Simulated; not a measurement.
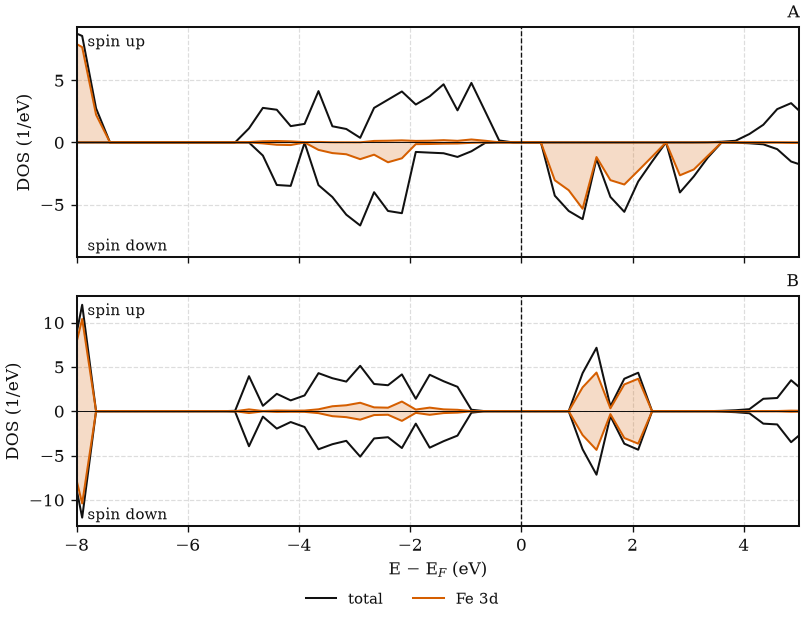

Spin-resolved densities of states of KFeS2, space group C2/c (No. 15), 8 atoms in the cell, a database entry, rescaled, in two magnetic states on the same cell (spin down negative; each from its own Fermi level). Computed with an electronic-structure code: DFT with r2SCAN, PAW plane waves, Ueff = 4.69 eV on Fe d, spin-polarised, 3×3×4 k mesh, 500 eV cutoff, Fermi-Dirac smearing of 0.1 eV.

Question: Which panel is which state: ferromagnetic and antiferromagnetic?

Answer: A is ferromagnetic (net moment 10.0 μB, local moments 10.0 μB in all, gap 0.98 eV); B is antiferromagnetic (net moment 0.0 μB, local moments 8.3 μB in all, gap 1.83 eV). Unequal spin channels mark a net moment; equal ones mean that moments cancel or are absent.

Question: Which of these states is lowest in energy?

Answer: The antiferromagnetic one; the ferromagnetic state lies 103 meV an atom higher. Other orders weren't compared here.

Of two timed runs behind this (inputs of 8 atoms), the shorter took 2.1 min of wall time and the longer 4 min, on one thread (processor not recorded). The program was a development build.
